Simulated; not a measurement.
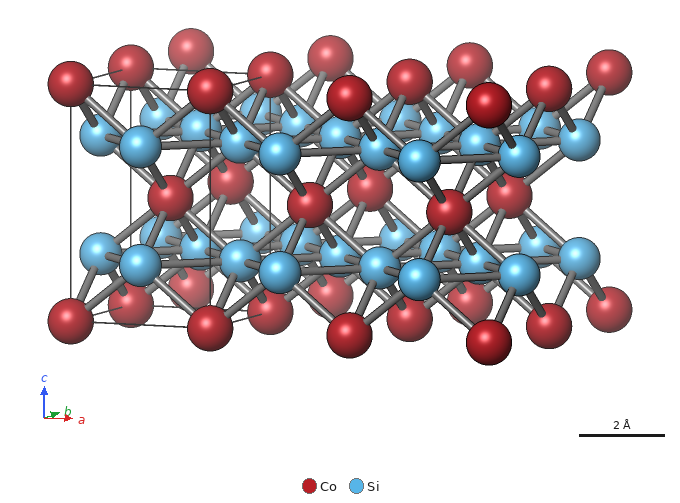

*The structure (ball-and-stick view of the cell of the calculation, repeated 3 × 2 × 1, seen slightly off an axis).*

Near neighbours in the crystal (not all of them lie inside the picture): Co has 8 Si at 2.28 Å; Si has 4 Co at 2.28 Å and 4 Si at 2.54 Å.

## Single-point calculation of CoSi2

The run: single-point calculation of CoSi2 (6 atoms in the cell). Method and program: DFT, PBEsol, plane waves, PAW, no spin polarisation.

The structure derives from an entry of the Crystallography Open Database.

**Input file**
```yaml
crystal:
  lattice:
    - [2.5367225329, 2.5367225329, 0.0]
    - [-2.5367225329, 2.5367225329, 0.0]
    - [0.0, 0.0, 5.6444817685]
  atoms:
    - { symbol: Co, position: [0.0, 0.0, 0.0] }
    - { symbol: Co, position: [0.5, 0.5, 0.5] }
    - { symbol: Si, position: [0.0, 0.5, 0.75] }
    - { symbol: Si, position: [0.5, 0.0, 0.75] }
    - { symbol: Si, position: [0.5, 0.0, 0.25] }
    - { symbol: Si, position: [0.0, 0.5, 0.25] }
basis:
  ecutwfc: 420
kpoints:
  mp_grid: { grid: [10, 10, 8] }
hamiltonian:
  xc: pbesol
scf:
  occupations: { method: gaussian, width: 0.1 }
  initial_density: { chi_scale: 0.3 }
output:
  forces: true
  eigenvalues: true
  stress: true
```

Machine: 1 thread of Arm Neoverse V1, 24 GiB of memory available, shared host.

Run as:
```bash
dft run input.yaml --threads 1 --pin off --max-ram 2560MiB --backend cpu --events-out ev --progress --plain --runs-dir out
```

**What the program printed**
```
Engine: dft, aarch64-unknown-linux-gnu
Pseudopotentials: kind: paw
Pseudopotential: Co, paw, valence charge 17, recommended cutoff 420 eV (normal), Co.paw
Pseudopotential: Si, paw, valence charge 4, recommended cutoff 420 eV (normal), Si.paw
Functional definition: PBEsol
  exchange = pbesol_x
  correlation = pbesol_c
Crystal: 6 atoms, lattice volume = 72.644 Å³
Basis set: ecut = 420 eV, 1431 PW (Γ), exchange–correlation on 48×48×80 points (8 copies of the dense FFT grid, shifted against one another)
Bands: 31, of which v1, the nominal top of the filled ones, is band 25 counted from 1 (24 counted from 0)
Symmetry: 32 space group operations
Space group: I4/mmm (ITA 139), of the structure as read, at distance tolerance 4.2e-5 Å
k-points: 105 of 800
Non-local potential: Co, projectors of the file, l = 0: 3, l = 1: 2, l = 2: 3, l = 3: 1
Non-local potential: Si, projectors of the file, l = 0: 2, l = 1: 2, l = 2: 2
PAW form: soft (Blöchl's): semilocal exchange-correlation on the pseudo side does not see the compensation charge
PAW frozen core: Co, regenerated for the run's functional, and the local potential with it (the file was generated under x = pbe(κ = 0.804, μ = 0.2195149727645171), c = pbe(β = 0.06672455060314922))
PAW frozen core: Si, regenerated for the run's functional, and the local potential with it (the file was generated under x = pbe(κ = 0.804, μ = 0.2195149727645171), c = pbe(β = 0.06672455060314922))
PAW one-centre angular grid: Co, 590 points (default); XC on 64 Gauss nodes
PAW one-centre angular grid: Si, 110 points (default); XC on 64 Gauss nodes
Initial density: superposition of atomic densities (chi_scale 0.3, normalization cell, long waves kept (reshape's long-wave potential 0.00 eV rms))
Initial wavefunctions: pseudopotential atomic-orbital guess
Functional: x = pbesol(κ = 0.804, μ = 0.12345679012345678), c = pbesol(β = 0.046)
SCF iter   1: F=—  HF=-12677.770393 eV  |F-HF|=—  |Δ(HF+E_count)|=         —  Δρ=1.29e-1  dr2=1.45e1  ethr=3.10e-3  ⟨swp⟩=6.5  Hψ=14407  notcnv=0  defer=6
preconditioner: auto → Kerker (q_TF=auto, 2.564 Å⁻¹)  [metal: Δε(μ)=0.016 eV  Ē_g=7.836 eV  σ=0.100 eV  W_gap=0.09  n_scr=20 (ndim 8)  ℏωp=25.4 eV  f_vac=0.000  D(μ)=2.14/eV (n_scr^D=16)]
SCF iter   2: F=—  HF=-12676.126955 eV  |F-HF|=—  |Δ(HF+E_count)|=    1.64e0  Δρ=4.97e-2  dr2=3.12e0  ethr=3.10e-3  ⟨swp⟩=2.2  Hψ=5523  notcnv=0  defer=145
SCF iter   3: F=—  HF=-12675.312554 eV  |F-HF|=—  |Δ(HF+E_count)|=   8.14e-1  Δρ=2.16e-2  dr2=5.18e-1  ethr=3.10e-3  ⟨swp⟩=2.2  Hψ=5448  notcnv=0  defer=143
SCF iter   4: F=—  HF=-12675.228865 eV  |F-HF|=—  |Δ(HF+E_count)|=   8.37e-2  Δρ=1.09e-2  dr2=6.51e-2  ethr=1.04e-3  ⟨swp⟩=2.1  Hψ=4734  notcnv=0  defer=141
SCF iter   5: F=—  HF=-12675.225793 eV  |F-HF|=—  |Δ(HF+E_count)|=   3.07e-3  Δρ=3.60e-3  dr2=1.10e-2  ethr=1.30e-4  ⟨swp⟩=2.1  Hψ=4290  notcnv=0  defer=140
SCF iter   6: F=—  HF=-12675.224619 eV  |F-HF|=—  |Δ(HF+E_count)|=   1.17e-3  Δρ=1.34e-3  dr2=1.71e-3  ethr=2.19e-5  ⟨swp⟩=1.3  Hψ=3188  notcnv=0  defer=140
SCF iter   7: F=—  HF=-12675.224437 eV  |F-HF|=—  |Δ(HF+E_count)|=   1.83e-4  Δρ=2.04e-4  dr2=3.66e-5  ethr=3.42e-6  ⟨swp⟩=2.4  Hψ=4705  notcnv=0  defer=140
SCF iter   8: F=—  HF=-12675.224446 eV  |F-HF|=—  |Δ(HF+E_count)|=   9.18e-6  Δρ=3.63e-5  dr2=9.36e-7  ethr=7.32e-8  ⟨swp⟩=2.1  Hψ=4569  notcnv=0  defer=140
SCF iter   9: F=—  HF=-12675.224446 eV  |F-HF|=—  |Δ(HF+E_count)|=   9.34e-8  Δρ=1.35e-5  dr2=1.10e-7  ethr=2.00e-10  ⟨swp⟩=11.0  Hψ=16196  notcnv=0
SCF iter  10: F=-12675.224446 eV  HF=-12675.224446 eV  |F-HF|=3.57e-10  |Δ(HF+E_count)|=   1.22e-8  Δρ=1.18e-6  dr2=9.75e-10  ethr=2.00e-10  ⟨swp⟩=4.1  Hψ=10594  notcnv=0
SCF 1 converged in 10 iterations: F = -12675.224446 eV  dr2 = 9.75e-10
  greatest PAW one-centre occupation: 1.000 electrons in one spin orbital (limit 2), on the Co atom at site 1 (counted from 0), in its partial waves of l = 1
```

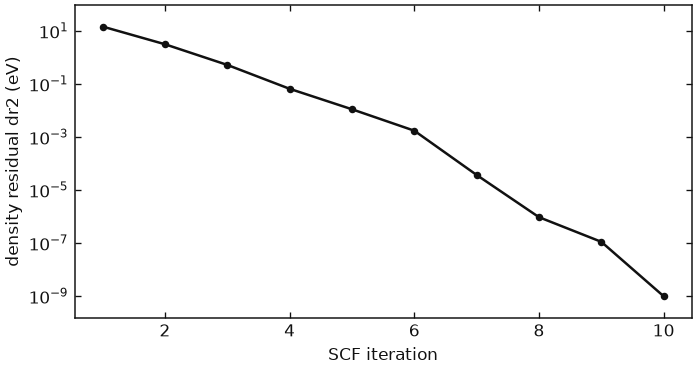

*Convergence of the self-consistent field: density residual dr2 against the SCF iteration.*

The residual falls at every step.

```
SCF converged after 10 iterations
Free energy (F): -12675.224446 eV
Harris-Foulkes:  -12675.224446 eV  (|F-HF|=3.57e-10)
Internal energy: -12675.214211 eV  (E = F + TS)
E sigma→0 (E₀):  -12675.219329 eV
Entropy (-TS):   -0.010234 eV (-1.706 meV/atom)
Fermi energy:    13.704517 eV
--- Per-component energies (eV) ---
  E_band       = -532.607551
  E_kinetic    = 1104.606854
  E_local      = -8056.777804  (includes V_loc(G=0)·N_el)
  E_nonlocal   = 1009.357746
  E_hartree    = 3508.663176
  E_xc         = -547.738993
  E_vxc        = -614.448958  (∫ρ·V_xc dr)
  E_paw        = -4964.688754  (= ΣΔE_a)
  E_vpaw       = -992.674052  (= ΣTr[D̂ρ^β])
  E_aug_tail   = 0.000147  (compensation charges beyond the density's cutoff)
  E_ewald      = -4729.139665
  E_core_change = 0.503081  (= ΣΔE_core)
  E_smearing   = -0.010234  (= −TS)
  E_closure    = 0.000000  (closes the sum)
  Σ components = -12675.224446   (vs F -12675.224446, Δ=0.00e0)
--- Forces (eV/Å), atoms counted from 1 ---
  atom   1  Co    -0.00000000    -0.00000000     0.00000000
  atom   2  Co     0.00000000    -0.00000000     0.00000000
  atom   3  Si     0.00000000     0.00000000    -0.00000000
  atom   4  Si     0.00000000     0.00000000     0.00000000
  atom   5  Si     0.00000000     0.00000000     0.00000000
  atom   6  Si     0.00000000     0.00000000     0.00000000
  max |Σ_I F_I| component: 4.16e-17 eV/Å
--- Stress (GPa, compression-positive) ---
       10.816304       0.000000       0.000000
        0.000000      10.816304       0.000000
        0.000000       0.000000       0.003749
  P = ⅓ Tr σ = 7.2121 GPa (72.121 kbar)
--- Band table (eV; the first three rows and the last of 105) ---
  k-point 0: bands = ["-80.8433", "-80.8432", "-44.4066", "-44.4037", "-44.2604", "-44.2604", "-44.2597", "-44.2597", "0.0800", "3.3857", "6.0980", "7.9700", "9.2405", "9.2405", "9.7205", "10.3121", "10.3121", "11.2981", "11.3294", "11.4813", "11.4813", "11.8829", "12.3524", "15.1303", "16.0964", "16.1376", "16.8751", "16.8751", "16.9062", "17.3998", "17.5377"]
  k-point 1: bands = ["-80.8433", "-80.8432", "-44.4065", "-44.4038", "-44.2604", "-44.2604", "-44.2597", "-44.2597", "0.1502", "3.0666", "6.5112", "8.0194", "9.2587", "9.2587", "9.6244", "10.1931", "10.1931", "11.2246", "11.3710", "11.6766", "11.6766", "11.8997", "12.3333", "15.2159", "15.7035", "16.0825", "16.0858", "16.0858", "16.9016", "17.2336", "18.4189"]
  k-point 2: bands = ["-80.8433", "-80.8432", "-44.4062", "-44.4042", "-44.2603", "-44.2603", "-44.2598", "-44.2598", "0.3596", "2.4252", "7.4221", "8.1649", "9.3145", "9.3145", "9.3721", "9.9622", "9.9622", "10.9022", "11.5958", "11.9480", "12.1356", "12.1356", "12.2796", "14.6590", "15.1273", "15.1273", "15.4215", "16.0387", "16.8919", "17.0565", "18.8354"]
  k-point 104: bands = ["-80.8432", "-80.8432", "-44.4046", "-44.4046", "-44.2626", "-44.2626", "-44.2626", "-44.2626", "5.6743", "5.6743", "5.6743", "5.6743", "7.0703", "7.0703", "7.2307", "7.2307", "11.0386", "11.0386", "11.0386", "11.0386", "11.9468", "11.9468", "12.3515", "12.3515", "12.7185", "12.7185", "17.1324", "17.1324", "17.1324", "17.1324", "18.8028"]
```

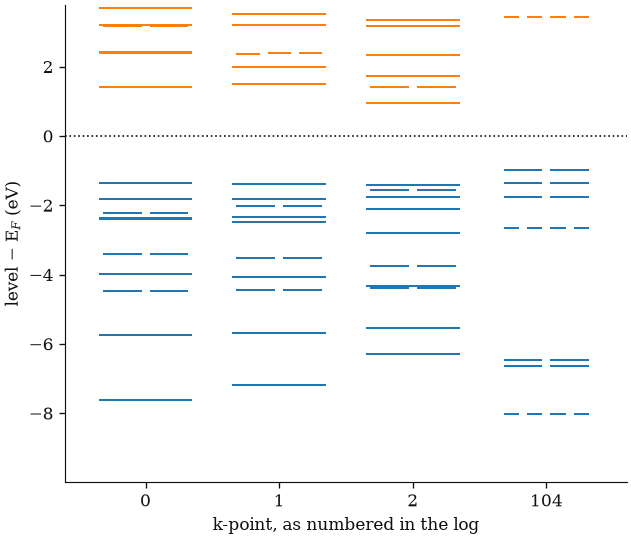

*Kohn–Sham levels near the Fermi level (dotted) at the few k-points that the log prints; levels within 0.02 eV of each other stand side by side.*

The system is metallic on the full mesh.

**Summary**

- outcome: converged
- space group (tolerance 0.01 Å): I4/mmm (139)
- electrons treated: 50
- free energy: −12675.2244 eV
- Fermi energy: 13.705 eV
- gap on the k-point mesh: none (metallic)
- pressure: 7.21 GPa
- largest force (length of the vector): under 0.001 eV/Å
- wall time: 18 s
- peak memory: 0.43 GiB

Settings chosen away from the usual ones: scf.initial_density.chi_scale set to 0.3. The run has no spin polarisation, so a magnetic state may lie lower.
